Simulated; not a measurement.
# MoC2: the cost of one run

Program: an electronic-structure code. Level of theory: DFT r2SCAN, scalar-relativistic, plane waves, PAW. These are calculated values, not measurements.

4 further runs of the same task are left out: 2 that didn't finish, 2 set aside as unsound or not needed.

**1. The starting structure**

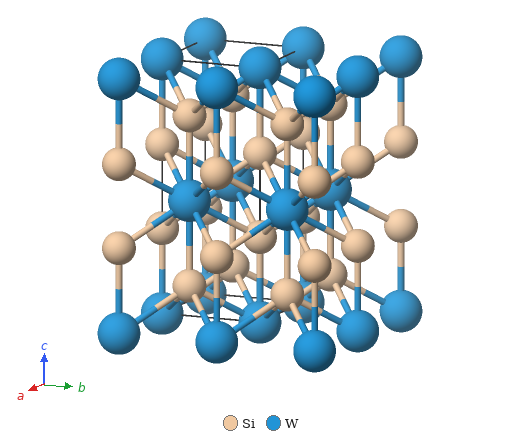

The starting structure, seen slightly off an axis (silicon light orange, tungsten blue). 2×2×1 cells are drawn. Atoms on the faces are drawn again on the opposite ones. The cell drawn here is the conventional one.

Structure file:

```
CELL_PARAMETERS angstrom
-1.60565 1.60565 3.90231
1.60565 -1.60565 3.90231
1.60565 1.60565 -3.90231
ATOMIC_POSITIONS crystal
Si 0.33482 0.33482 0.00000
Si 0.66518 0.66518 0.00000
W 0.00000 0.00000 0.00000
```

This cell was relaxed beforehand with the same method: volume 13.41 Å³/atom, gap on the mesh none (metal).

**2. Swap Si → C, W → Mo**

The start of MoC2: fractional positions of relaxed Si2W, cell scaled by 0.862, a guess from tabulated radii.

**3. A first look at the start (MoC2)**

input.yaml reads:

```yaml
crystal:
  lattice:
    - [-1.383374554, 1.383374554, 3.3621058886]
    - [1.383374554, -1.383374554, 3.3621058886]
    - [1.383374554, 1.383374554, -3.3621058886]
  atoms:
    - { symbol: C, position: [0.3348248948, 0.3348248948, 0.0] }
    - { symbol: C, position: [0.6651751052, 0.6651751052, 0.0] }
    - { symbol: Mo, position: [0.0, 0.0, 0.0] }
basis:
  ecutwfc: 500
kpoints:
  mp_grid: { grid: [10, 10, 10] }
hamiltonian:
  xc: r2scan
scf:
  occupations: { method: gaussian, width: 0.1 }
output:
  forces: true
  stress: true
  eigenvalues: true
```

On the command line:

```console
$ dft run input.yaml --threads 1 --pin off --max-ram 2560MiB --backend cpu --events-out ev --progress --plain --runs-dir out
```

Q: Estimate wall time and peak memory on 1 thread of Intel Xeon at 2.70GHz, shared host.

About 5.8 s, with a peak of 0.47 GiB.
